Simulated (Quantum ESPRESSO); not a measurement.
**Ti4Ru: band-structure run**

- system: Ti4Ru (Fmmm, 5 atoms in the cell)
- method: Kohn-Sham DFT of a periodic cell, PBEsol, GBRV 1.5 PBEsol, no spin polarisation (Quantum ESPRESSO 7.5)

The structure derives from a Materials Project entry.

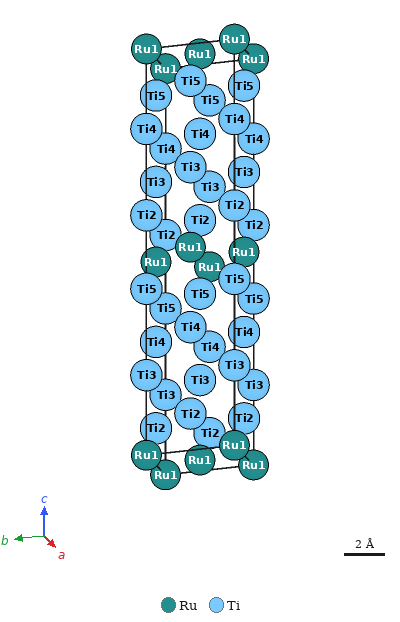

Figure 1. The input geometry (spheres-only view of the cell 4 times as large as that of the calculation, set on its symmetry axes, seen at an oblique angle; atoms are numbered from 1 in the order of the input). An atom can appear more than once, as a periodic image.

### Results in brief

| quantity | value |
| --- | --- |
| outcome | converged |
| space group (tolerance 0.01 Å) | Fmmm (69) |
| electrons treated | 64 |
| free energy | −9127.6695 eV |
| Fermi energy | 15.053 eV |
| gap on the k-point mesh | none (metallic) |
| pressure | −5.33 GPa |
| largest force (length of the vector) | 0.265 eV/Å |
| hardware | 2 threads of AMD EPYC (Zen 3), 192 GiB of memory available, shared host |
| wall time | 26 min (CPU time 51 min) |
| peak memory | 0.76 GiB |

Notes on the run: eigenvalues not converged; negative rho. The cell is under a tension of 5.3 GPa at this level, so it is not at its equilibrium volume.

### The input
```
&CONTROL
  calculation = 'scf'
  prefix = 'pwscf'
  outdir = './tmp'
  pseudo_dir = './pseudo'
  tprnfor = .true.
  tstress = .true.
  disk_io = 'low'
/
&SYSTEM
  ibrav = 0
  celldm(1) = 8
  nat = 5
  ntyp = 2
  ecutwfc = 45
  ecutrho = 360
  nbnd = 43
  occupations = 'smearing'
  smearing = 'fd'
  degauss = 0.00367493
/
&ELECTRONS
  conv_thr = 1d-09
  electron_maxstep = 120
  mixing_beta = 0.5
/
ATOMIC_SPECIES
Ru   101.0700 ru_pbesol_v1.2.uspp.F.UPF
Ti    47.8670 ti_pbesol_v1.4.uspp.F.UPF
CELL_PARAMETERS alat
  0.0000000000000   0.5604717453609   2.6111137186769
  0.3677345622423   0.0000000000000   2.6111137186769
  0.3677345622423   0.5604717453609   0.0000000000000
ATOMIC_POSITIONS crystal
Ru     0.0000000000    0.0000000000    0.0000000000
Ti     0.5903840000    0.5903840000    0.4096160000
Ti     0.1969260000    0.1969260000    0.8030740000
Ti     0.8030740000    0.8030740000    0.1969260000
Ti     0.4096160000    0.4096160000    0.5903840000
K_POINTS automatic
10 10 10 0 0 0
```

### File bands.in
```
&CONTROL
  calculation = 'bands'
  prefix = 'pwscf'
  outdir = './tmp'
  pseudo_dir = './pseudo'
  disk_io = 'low'
  verbosity = 'high'
/
&SYSTEM
  ibrav = 0
  celldm(1) = 8
  nat = 5
  ntyp = 2
  ecutwfc = 45
  ecutrho = 360
  nbnd = 43
  occupations = 'smearing'
  smearing = 'fd'
  degauss = 0.00367493
/
&ELECTRONS
  conv_thr = 1d-08
  electron_maxstep = 120
  mixing_beta = 0.5
  diago_full_acc = .true.
  startingwfc = 'random'
/
ATOMIC_SPECIES
Ru   101.0700 ru_pbesol_v1.2.uspp.F.UPF
Ti    47.8670 ti_pbesol_v1.4.uspp.F.UPF
CELL_PARAMETERS alat
  0.0000000000000   0.5604717453609   2.6111137186769
  0.3677345622423   0.0000000000000   2.6111137186769
  0.3677345622423   0.5604717453609   0.0000000000000
ATOMIC_POSITIONS crystal
Ru     0.0000000000    0.0000000000    0.0000000000
Ti     0.5903840000    0.5903840000    0.4096160000
Ti     0.1969260000    0.1969260000    0.8030740000
Ti     0.8030740000    0.8030740000    0.1969260000
Ti     0.4096160000    0.4096160000    0.5903840000
K_POINTS crystal
60
 0.0000000000  0.0000000000  0.0000000000 1
 0.0714285714  0.0000000000  0.0714285714 1
 0.1428571429  0.0000000000  0.1428571429 1
 0.2142857143  0.0000000000  0.2142857143 1
 0.2857142857  0.0000000000  0.2857142857 1
 0.3571428571  0.0000000000  0.3571428571 1
 0.4285714286  0.0000000000  0.4285714286 1
 0.5000000000  0.0000000000  0.5000000000 1
 1.0000000000  0.5000000000  0.5000000000 1
 0.9285714286  0.5000000000  0.4285714286 1
 0.8571428571  0.5000000000  0.3571428571 1
 0.7857142857  0.5000000000  0.2857142857 1
 0.7142857143  0.5000000000  0.2142857143 1
 0.6428571429  0.5000000000  0.1428571429 1
 0.5714285714  0.5000000000  0.0714285714 1
 0.5000000000  0.5000000000  0.0000000000 1
 0.0000000000  0.0000000000  0.0000000000 1
 0.0000000000  0.0453225850  0.0453225850 1
 0.0000000000  0.0906451700  0.0906451700 1
 0.0000000000  0.1359677549  0.1359677549 1
 0.0000000000  0.1812903399  0.1812903399 1
 0.0000000000  0.2266129249  0.2266129249 1
 0.0000000000  0.2719355099  0.2719355099 1
 0.0000000000  0.3172580948  0.3172580948 1
 0.0000000000  0.3625806798  0.3625806798 1
 0.0555555556  0.3386646577  0.3942202132 1
 0.1111111111  0.3147486355  0.4258597466 1
 0.1666666667  0.2908326134  0.4574992800 1
 0.2222222222  0.2669165912  0.4891388134 1
 0.2777777778  0.2430005690  0.5207783468 1
 0.3333333333  0.2190845469  0.5524178802 1
 0.3888888889  0.1951685247  0.5840574136 1
 0.4444444444  0.1712525026  0.6156969470 1
 0.5000000000  0.1473364804  0.6473364804 1
 0.5000000000  0.0982243203  0.5982243203 1
 0.5000000000  0.0491121601  0.5491121601 1
 0.5000000000  0.0000000000  0.5000000000 1
 1.0000000000  0.5000000000  0.5000000000 1
 1.0000000000  0.5458064401  0.5458064401 1
 1.0000000000  0.5916128801  0.5916128801 1
 1.0000000000  0.6374193202  0.6374193202 1
 0.0000000000  0.3625806798  0.3625806798 1
 0.5000000000  0.8526635196  0.3526635196 1
 0.5000000000  0.8134786841  0.3134786841 1
 0.5000000000  0.7742938486  0.2742938486 1
 0.5000000000  0.7351090130  0.2351090130 1
 0.5000000000  0.6959241775  0.1959241775 1
 0.5000000000  0.6567393420  0.1567393420 1
 0.5000000000  0.6175545065  0.1175545065 1
 0.5000000000  0.5783696710  0.0783696710 1
 0.5000000000  0.5391848355  0.0391848355 1
 0.5000000000  0.5000000000  0.0000000000 1
 0.5000000000  0.5000000000  0.5000000000 1
 0.4285714286  0.4285714286  0.4285714286 1
 0.3571428571  0.3571428571  0.3571428571 1
 0.2857142857  0.2857142857  0.2857142857 1
 0.2142857143  0.2142857143  0.2142857143 1
 0.1428571429  0.1428571429  0.1428571429 1
 0.0714285714  0.0714285714  0.0714285714 1
 0.0000000000  0.0000000000  0.0000000000 1
```

Launch command:
```bash
OMP_NUM_THREADS=1 mpirun -n 2 pw.x -nk 2 -in pw.in > pw.out
OMP_NUM_THREADS=1 mpirun -n 2 pw.x -nk 2 -in bands.in > bands.out
```

### The program's output
```
This program is part of the open-source Quantum ESPRESSO suite
     for quantum simulation of materials; please cite
         "P. Giannozzi et al., J. Phys.:Condens. Matter 21 395502 (2009);
         "P. Giannozzi et al., J. Phys.:Condens. Matter 29 465901 (2017);
         "P. Giannozzi et al., J. Chem. Phys. 152 154105 (2020);
          URL
     in publications or presentations arising from this work. More details at

     Message from routine setup:
     using ibrav=0 with symmetry is DISCOURAGED, use correct ibrav instead

     K-points division:     npool     =       2
     Subspace diagonalization in iterative solution of the eigenvalue problem:
     a serial algorithm will be used

     G-vector sticks info
     --------------------
     sticks:   dense  smooth     PW     G-vecs:    dense   smooth      PW
     Sum        3235    1619    557                63533    22539    4641

     Using Slab Decomposition

     bravais-lattice index     =            0
     lattice parameter (alat)  =       8.0000  a.u.
     unit-cell volume          =     551.0791 (a.u.)^3
     number of atoms/cell      =            5
     number of atomic types    =            2
     number of electrons       =        64.00
     number of Kohn-Sham states=           43
     kinetic-energy cutoff     =      45.0000  Ry
     charge density cutoff     =     360.0000  Ry
     scf convergence threshold =      1.0E-09
     mixing beta               =       0.5000
     number of iterations used =            8  plain     mixing
     Exchange-correlation= SLA  PW   PSX  PSC
                           (   1   4  10   8   0   0   0)

     celldm(1)=   8.000000  celldm(2)=   0.000000  celldm(3)=   0.000000
     celldm(4)=   0.000000  celldm(5)=   0.000000  celldm(6)=   0.000000

     crystal axes: (cart. coord. in units of alat)
               a(1) = (   0.000000   0.560472   2.611114 )
               a(2) = (   0.367735   0.000000   2.611114 )
               a(3) = (   0.367735   0.560472   0.000000 )

     reciprocal axes: (cart. coord. in units 2 pi/alat)
               b(1) = ( -1.359676  0.892106  0.191489 )
               b(2) = (  1.359676 -0.892106  0.191489 )
               b(3) = (  1.359676  0.892106 -0.191489 )

     PseudoPot. # 1 for Ru read from file:
     ru_pbesol_v1.2.uspp.F.UPF
     Pseudo is Ultrasoft + core correction, Zval = 16.0
     Generated by new atomic code, or converted to UPF format
     Using radial grid of  967 points,  6 beta functions with:
                l(1) =   0
                l(2) =   0
                l(3) =   1
                l(4) =   1
                l(5) =   2
                l(6) =   2
     Q(r) pseudized with  8 coefficients,  rinner =    1.300   1.300   1.300
                                                       1.300   1.300

     PseudoPot. # 2 for Ti read from file:
     ti_pbesol_v1.4.uspp.F.UPF
     Pseudo is Ultrasoft + core correction, Zval = 12.0
     Generated by new atomic code, or converted to UPF format
     Using radial grid of  851 points,  6 beta functions with:
                l(1) =   0
                l(2) =   0
                l(3) =   1
                l(4) =   1
                l(5) =   2
                l(6) =   2
     Q(r) pseudized with  6 coefficients,  rinner =    1.000   1.000   1.000
                                                       1.000   1.000

     atomic species   valence    mass     pseudopotential
     Ru               16.00   101.07000     Ru( 1.00)
     Ti               12.00    47.86700     Ti( 1.00)

      8 Sym. Ops., with inversion, found

   Cartesian axes

     site n.     atom                  positions (alat units)
         1        Ru     tau(   1) = (   0.0000000   0.0000000   0.0000000  )
         2        Ti     tau(   2) = (   0.3677346   0.5604717   3.0831195  )
         3        Ti     tau(   3) = (   0.3677346   0.5604717   1.0283924  )
         4        Ti     tau(   4) = (   0.3677346   0.5604717   4.1938351  )
         5        Ti     tau(   5) = (   0.3677346   0.5604717   2.1391079  )

     number of k points=   171  Fermi-Dirac smearing, width (Ry)=  0.0037

     Number of k-points >= 100: set verbosity='high' to print them.

     Dense  grid:    63533 G-vectors     FFT dimensions: ( 135, 128,  36)

     Smooth grid:    22539 G-vectors     FFT dimensions: (  96,  96,  24)

     Check: negative core charge=   -0.000015

     Initial potential from superposition of free atoms

     starting charge      58.9998, renormalised to      64.0000

     negative rho (up, down):  8.047E-02 0.000E+00
     Starting wfcs are   53 randomized atomic wfcs

     Self-consistent Calculation

     iteration #  1     ecut=    45.00 Ry     beta= 0.50
     Davidson diagonalization with overlap
     ethr =  1.00E-02,  avg # of iterations =  3.9

     negative rho (up, down):  8.164E-02 0.000E+00

     total energy              =    -597.03814212 Ry
     estimated scf accuracy    <     106.99189774 Ry

     iteration #  2     ecut=    45.00 Ry     beta= 0.50
     Davidson diagonalization with overlap
     ethr =  1.00E-02,  avg # of iterations = 16.1

     negative rho (up, down):  8.332E-02 0.000E+00

     total energy              =    -616.81045195 Ry
     estimated scf accuracy    <    1584.21474018 Ry

     iteration #  3     ecut=    45.00 Ry     beta= 0.50
     Davidson diagonalization with overlap
     ethr =  1.00E-02,  avg # of iterations =  8.0

     negative rho (up, down):  7.878E-02 0.000E+00

     total energy              =    -674.83420786 Ry
     estimated scf accuracy    <     100.34270087 Ry

     iteration #  4     ecut=    45.00 Ry     beta= 0.50
     Davidson diagonalization with overlap
     ethr =  1.00E-02,  avg # of iterations =  3.7

     negative rho (up, down):  7.625E-02 0.000E+00

     total energy              =    -667.58361988 Ry
     estimated scf accuracy    <      80.57945235 Ry

     iteration #  5     ecut=    45.00 Ry     beta= 0.50
     Davidson diagonalization with overlap
     ethr =  1.00E-02,  avg # of iterations =  5.3

     negative rho (up, down):  7.477E-02 0.000E+00

     total energy              =    -669.85544446 Ry
     estimated scf accuracy    <      12.98755953 Ry

     iteration #  6     ecut=    45.00 Ry     beta= 0.50
     Davidson diagonalization with overlap
     ethr =  1.00E-02,  avg # of iterations =  1.9

     negative rho (up, down):  7.377E-02 0.000E+00

     total energy              =    -670.72872222 Ry
     estimated scf accuracy    <       9.83067656 Ry

     iteration #  7     ecut=    45.00 Ry     beta= 0.50
     Davidson diagonalization with overlap
     ethr =  1.00E-02,  avg # of iterations =  1.0

     negative rho (up, down):  7.376E-02 0.000E+00

     total energy              =    -670.90097135 Ry
     estimated scf accuracy    <       0.44062764 Ry

     iteration #  8     ecut=    45.00 Ry     beta= 0.50
     Davidson diagonalization with overlap
     ethr =  6.88E-04,  avg # of iterations =  2.4

     negative rho (up, down):  7.460E-02 0.000E+00

     total energy              =    -670.77692318 Ry
     estimated scf accuracy    <       0.49368064 Ry

     iteration #  9     ecut=    45.00 Ry     beta= 0.50
     Davidson diagonalization with overlap
     ethr =  6.88E-04,  avg # of iterations =  7.2

     negative rho (up, down):  7.437E-02 0.000E+00

     total energy              =    -670.80562033 Ry
     estimated scf accuracy    <      21.96713358 Ry

     iteration # 10     ecut=    45.00 Ry     beta= 0.50
     Davidson diagonalization with overlap
     ethr =  6.88E-04,  avg # of iterations =  2.2

     negative rho (up, down):  7.433E-02 0.000E+00

     total energy              =    -670.90284116 Ry
     estimated scf accuracy    <       3.90482069 Ry

     iteration # 11     ecut=    45.00 Ry     beta= 0.50
     Davidson diagonalization with overlap
     ethr =  6.88E-04,  avg # of iterations =  1.1

     negative rho (up, down):  7.438E-02 0.000E+00

     total energy              =    -670.88165003 Ry
     estimated scf accuracy    <       2.11572728 Ry

     iteration # 12     ecut=    45.00 Ry     beta= 0.50
     Davidson diagonalization with overlap
     ethr =  6.88E-04,  avg # of iterations =  1.2

     negative rho (up, down):  7.441E-02 0.000E+00

     total energy              =    -670.84148275 Ry
     estimated scf accuracy    <       0.91436392 Ry

     iteration # 13     ecut=    45.00 Ry     beta= 0.50
     Davidson diagonalization with overlap
     ethr =  6.88E-04,  avg # of iterations =  2.5

     negative rho (up, down):  7.440E-02 0.000E+00

     total energy              =    -670.87016357 Ry
     estimated scf accuracy    <       0.07226695 Ry

     iteration # 14     ecut=    45.00 Ry     beta= 0.50
     Davidson diagonalization with overlap
     ethr =  1.13E-04,  avg # of iterations =  6.6

     negative rho (up, down):  7.435E-02 0.000E+00

     total energy              =    -670.87120796 Ry
     estimated scf accuracy    <       0.02082657 Ry

     iteration # 15     ecut=    45.00 Ry     beta= 0.50
     Davidson diagonalization with overlap
     ethr =  3.25E-05,  avg # of iterations =  3.7

     negative rho (up, down):  7.430E-02 0.000E+00

     total energy              =    -670.87121447 Ry
     estimated scf accuracy    <       0.00399508 Ry

     iteration # 16     ecut=    45.00 Ry     beta= 0.50
     Davidson diagonalization with overlap
     ethr =  6.24E-06,  avg # of iterations =  4.1

     negative rho (up, down):  7.432E-02 0.000E+00

     total energy              =    -670.87130634 Ry
     estimated scf accuracy    <       0.00030301 Ry

     iteration # 17     ecut=    45.00 Ry     beta= 0.50
     Davidson diagonalization with overlap
     c_bands:  2 eigenvalues not converged
     ethr =  4.73E-07,  avg # of iterations =  6.1

     negative rho (up, down):  7.434E-02 0.000E+00

     total energy              =    -670.87133188 Ry
     estimated scf accuracy    <       0.00043210 Ry

     iteration # 18     ecut=    45.00 Ry     beta= 0.50
     Davidson diagonalization with overlap
     ethr =  4.73E-07,  avg # of iterations =  1.1

     negative rho (up, down):  7.434E-02 0.000E+00

     total energy              =    -670.87133273 Ry
     estimated scf accuracy    <       0.00004564 Ry

     iteration # 19     ecut=    45.00 Ry     beta= 0.50
     Davidson diagonalization with overlap
     ethr =  7.13E-08,  avg # of iterations =  2.1

     negative rho (up, down):  7.434E-02 0.000E+00

     total energy              =    -670.87133639 Ry
     estimated scf accuracy    <       0.00000354 Ry

     iteration # 20     ecut=    45.00 Ry     beta= 0.50
     Davidson diagonalization with overlap
     ethr =  5.54E-09,  avg # of iterations =  4.3

     negative rho (up, down):  7.433E-02 0.000E+00

     total energy              =    -670.87133679 Ry
     estimated scf accuracy    <       0.00000113 Ry

     iteration # 21     ecut=    45.00 Ry     beta= 0.50
     Davidson diagonalization with overlap
     c_bands:  1 eigenvalues not converged
     ethr =  1.77E-09,  avg # of iterations =  1.9

     negative rho (up, down):  7.433E-02 0.000E+00

     total energy              =    -670.87133677 Ry
     estimated scf accuracy    <       0.00000050 Ry

     iteration # 22     ecut=    45.00 Ry     beta= 0.50
     Davidson diagonalization with overlap
     ethr =  7.78E-10,  avg # of iterations =  2.1

     negative rho (up, down):  7.433E-02 0.000E+00

     total energy              =    -670.87133680 Ry
     estimated scf accuracy    <          6.8E-09 Ry

     iteration # 23     ecut=    45.00 Ry     beta= 0.50
     Davidson diagonalization with overlap
     ethr =  1.07E-11,  avg # of iterations =  5.2

     negative rho (up, down):  7.433E-02 0.000E+00

     total energy              =    -670.87133681 Ry
     estimated scf accuracy    <          2.0E-09 Ry

     iteration # 24     ecut=    45.00 Ry     beta= 0.50
     Davidson diagonalization with overlap
     ethr =  3.07E-12,  avg # of iterations =  1.4

     negative rho (up, down):  7.433E-02 0.000E+00

     End of self-consistent calculation

     Number of k-points >= 100: set verbosity='high' to print the bands.

     the Fermi energy is    15.0529 ev

!    total energy              =    -670.87133681 Ry
     estimated scf accuracy    <          1.5E-10 Ry
     smearing contrib. (-TS)   =      -0.00512426 Ry
     internal energy E=F+TS    =    -670.86621255 Ry

     The total energy is F=E-TS. E is the sum of the following terms:
     one-electron contribution =    -254.54555743 Ry
     hartree contribution      =     153.40082584 Ry
     xc contribution           =     -97.28288657 Ry
     ewald contribution        =    -472.43859439 Ry

     convergence has been achieved in  24 iterations

     negative rho (up, down):  7.433E-02 0.000E+00

     Forces acting on atoms (cartesian axes, Ry/au):

     atom    1 type  1   force =     0.00000000   -0.00000000   -0.00000000
     atom    2 type  2   force =    -0.00000000    0.00000000   -0.01032103
     atom    3 type  2   force =    -0.00000000   -0.00000000    0.00067870
     atom    4 type  2   force =    -0.00000000   -0.00000000   -0.00067870
     atom    5 type  2   force =     0.00000000   -0.00000000    0.01032103

     Total force =     0.014628     Total SCF correction =     0.000064

     Computing stress (Cartesian axis) and pressure

     negative rho (up, down):  7.433E-02 0.000E+00
          total   stress  (Ry/bohr**3)                   (kbar)     P=      -53.35
  -0.00038894   0.00000000   0.00000000          -57.21        0.00        0.00
   0.00000000  -0.00035173   0.00000000            0.00      -51.74        0.00
   0.00000000  -0.00000000  -0.00034729            0.00       -0.00      -51.09

=------------------------------------------------------------------------------=
   JOB DONE.
=------------------------------------------------------------------------------=
```

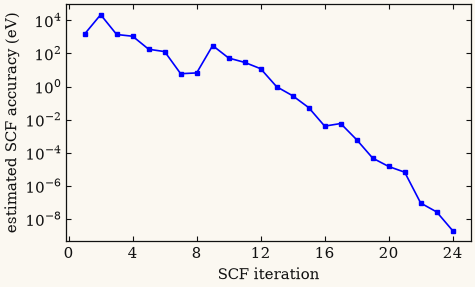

Figure 2. Convergence of the self-consistent field: estimated SCF accuracy against the iteration. The field takes 24 iterations in all.

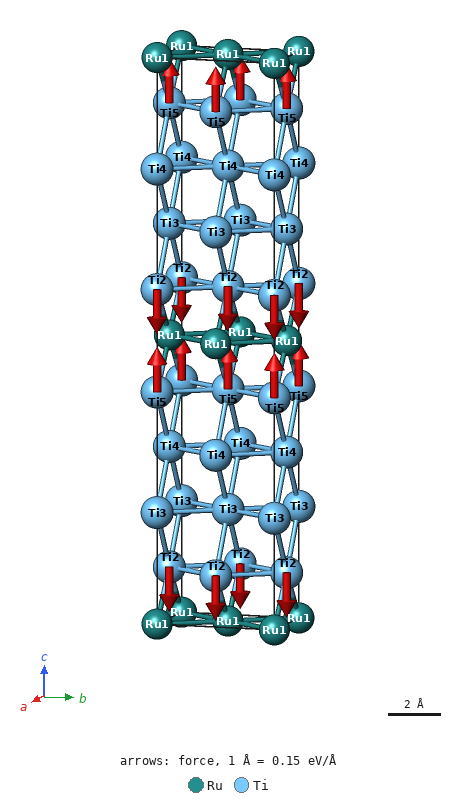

Figure 3. Forces on the atoms as red arrows (ball-and-stick view of the cell 4 times as large as that of the calculation, set on its symmetry axes, seen slightly off an axis; atoms are numbered from 1 in the order of the input); the smallest are left out. The largest act on Ti2, Ti5 (0.27 eV/Å). The geometry is not a stationary point of this energy.
